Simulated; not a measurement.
# The crystal structure of K₂PdC₂

K₂PdC₂, trigonal, space group P3̄m1 (No. 164), a = 4.959 Å and c = 5.187 Å. Cell and atoms were relaxed with LDA.

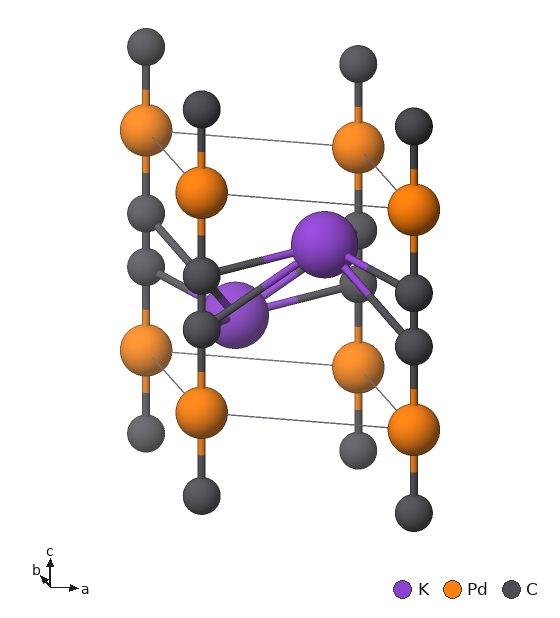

Atoms beyond the cell are drawn where they complete the neighbours of those inside.

Around each K lie six C, three at 2.91 Å and three at 3.37 Å. Each Pd has two C neighbours, 1.96 Å away, in a straight line. Each C is bound to one C, six K and one Pd. The bonds link all atoms into one three-dimensional net.

With 1 formula unit in a cell of 110.5 Å³ the density is 3.14 g/cm³. Whether K₂PdC₂ takes this structure at room conditions isn't tested here.

Cost of the run (cell relaxation, LDA, K2PdC2, 5 atoms, k-mesh 6×6×5, cutoff 420 eV): 7.9 s of wall time on 4 threads of Arm Neoverse V2, shared host.
